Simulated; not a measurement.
# Heat capacity of TlBi₂ from its phonons

TlBi₂, hexagonal, space group P6/mmm (No. 191); a = 5.558 Å and c = 3.319 Å. The phonons behind the curve were computed with LDA from force constants that density-functional perturbation theory gave on 2 × 2 × 4 wavevectors (a plane-wave cutoff of 420 eV and 10 × 10 × 12 k-points), at the computed lattice constants.

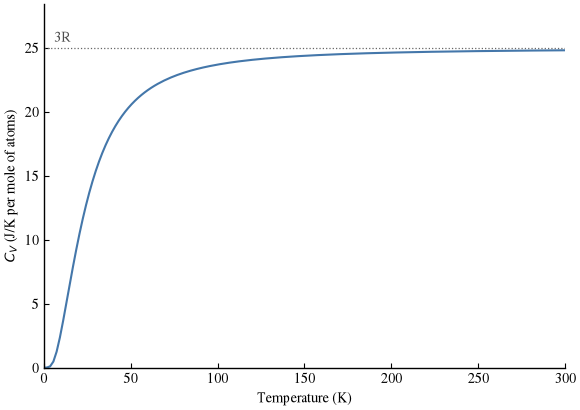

At 300 K the heat capacity is 24.8 J/K per mole of atoms, 99 % of the classical 3R = 24.9. Half of 3R is reached at 24 K and 90 % at 70 K. The highest phonon frequency is 87 cm⁻¹, which corresponds to 125 K: far below that temperature the stiffest modes are hardly excited. The calculation is harmonic and at constant volume, so a measured heat capacity at constant pressure lies somewhat higher at high temperature.

Measured cost: 5.4 s on 1 × NVIDIA GB200 with 16 threads of Arm Neoverse V2, shared host (DFPT phonons, LDA, TlBi2, 3 atoms, k-mesh 10×10×12, cutoff 420 eV, q-mesh 2×2×4).
